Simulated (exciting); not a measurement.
# InP: what the fields show

Input file:

```
<input>
  <title>InP</title>
  <structure speciespath="./" tshift="false" cartesian="true">
    <crystal scale="7.83169184">
      <basevect>0.000000000000 0.707106781185 0.707106781185</basevect>
      <basevect>0.707106781185 0.000000000000 0.707106781185</basevect>
      <basevect>0.707106781185 0.707106781185 0.000000000000</basevect>
    </crystal>
    <species speciesfile="In.xml" rmt="2.3">
      <atom coord="0.000000000000 0.000000000000 0.000000000000"/>
    </species>
    <species speciesfile="P.xml" rmt="2">
      <atom coord="8.306763612324 8.306763612324 8.306763612324"/>
    </species>
  </structure>
  <groundstate do="fromscratch" ngridk="8 8 8" rgkmax="6.8" gmaxvr="14" lmaxapw="10" lmaxmat="10" lmaxvr="8" stype="Gaussian" swidth="0.00183747" nempty="10" ValenceRelativity="iora*" epsengy="1e-05" epspot="1e-05" maxscl="60" outputlevel="low">
    <libxc exchange="XC_GGA_X_B88" correlation="XC_GGA_C_P86"/>
  </groundstate>
  <properties>
    <chargedensityplot>
      <plot3d>
        <box grid="21 21 21">
          <origin coord="0 0 0"/>
          <point coord="1 0 0"/>
          <point coord="0 1 0"/>
          <point coord="0 0 1"/>
        </box>
      </plot3d>
    </chargedensityplot>
    <elfplot>
      <plot3d>
        <box grid="21 21 21">
          <origin coord="0 0 0"/>
          <point coord="1 0 0"/>
          <point coord="0 1 0"/>
          <point coord="0 0 1"/>
        </box>
      </plot3d>
    </elfplot>
    <exccplot>
      <plot3d>
        <box grid="21 21 21">
          <origin coord="0 0 0"/>
          <point coord="1 0 0"/>
          <point coord="0 1 0"/>
          <point coord="0 0 1"/>
        </box>
      </plot3d>
    </exccplot>
    <DFTD2/>
  </properties>
</input>
```

Run with:

```sh
OMP_NUM_THREADS=1 exciting_smp
```

Below, planes, directions and counts refer to the conventional cell (a = 5.86 Å, b = 5.86 Å, c = 5.86 Å, α = 90.00°, β = 90.00°, γ = 90.00°).

Space group F-43m.

Level of theory: Kohn-Sham DFT of a periodic cell, BP86 with D2, all-electron LAPW+lo, shipped species files in exciting.

The calculation treats all electrons.

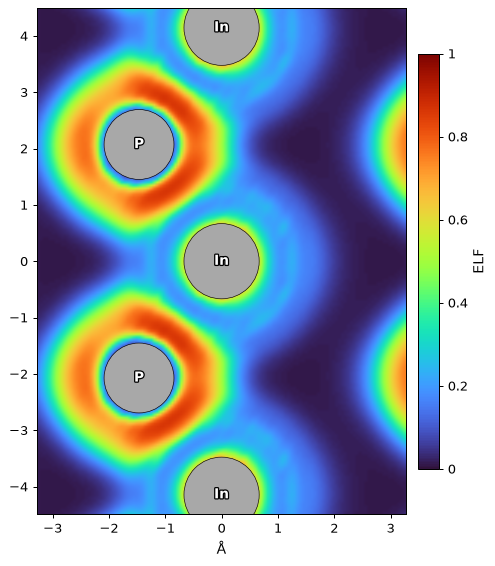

Figure 1. Electron localisation function on the (110) plane of the conventional cell. Grey discs cover the atomic cores.

Q: Interpret the plot.

A:
- The plane passes through In and P nuclei.
- In–P (2.54 Å): the ELF peaks at about 0.85 in the valence shell of P, 1.0 Å from its nucleus, and drops to about 0.20 between the two atoms.

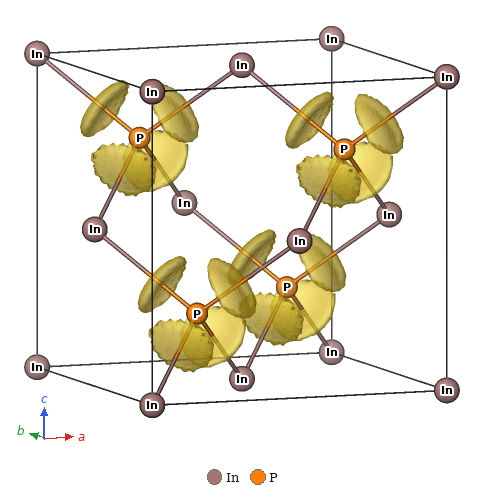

Figure 2. Isosurface of the ELF at 0.8 (yellow), seen slightly off an axis. Only the valence region is drawn (cores and ρ < 0.01 e/Å³ removed). Sticks mark near contacts.

Q: Describe the localisation domains.

A: The ELF exceeds this value in 16 lobes of the valence shell of P pointing towards In (polar bonds), counted in one cell of 8 atoms. Regions shared between cells count once.

Q: Does the calculation give a band gap?

A: It is gapped, with a Kohn–Sham gap of 0.62 eV on the k-point mesh (the band edges may lie off the mesh, which would make the gap smaller).

The exciting run behind this (2 atoms in its input) needed 81 s of wall time on one thread of Arm Neoverse V2. The host was shared, so the time is rough.
